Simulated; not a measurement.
# 1T-CdBr₂ monolayer: density of states by element and shell

1T-CdBr₂ monolayer, with a = 3.950 Å in the plane. A PBEsol calculation by the program (a plane-wave cutoff of 420 eV and 12 × 12 × 1 k-points). The curves are smoothed (Gaussian, σ = 0.1 eV). Zero is the top of the valence band. Much of the empty weight without a curve is what the projection leaves unassigned; the run counts them as Cd 5p, though other empty shells have a part in them.

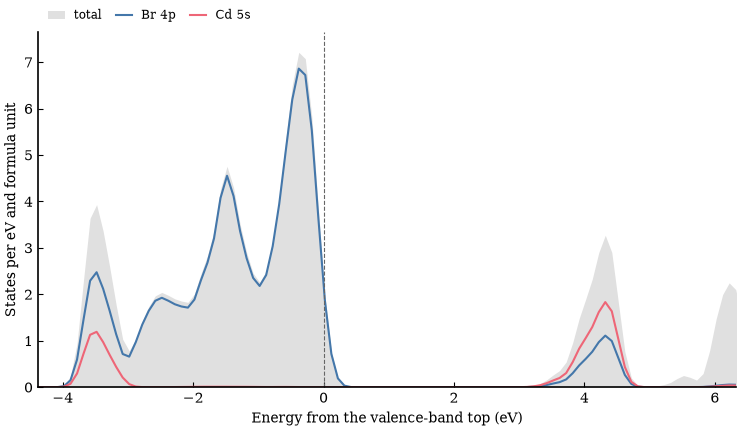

At the top of the valence band, within 1 eV of its edge, the states are almost purely Br 4p (95 %). Above the gap of 3.3 eV, the first 1.5 eV of empty states are a mix of Cd 5s (56 %) and Br 4p (33 %). The upper valence band spans 3.8 eV and holds 12 electrons per formula unit. The highest peak of filled states in the plot, at about −0.4 eV, is nearly all Br 4p (95 %).

PBEsol as a rule gives too small a gap.

The run (SCF, states at listed k-points and DOS, PBEsol, CdBr2, 3 atoms, k-mesh 12×12×1, cutoff 420 eV) took 5.5 s on 4 threads of Arm Neoverse V1, shared host.
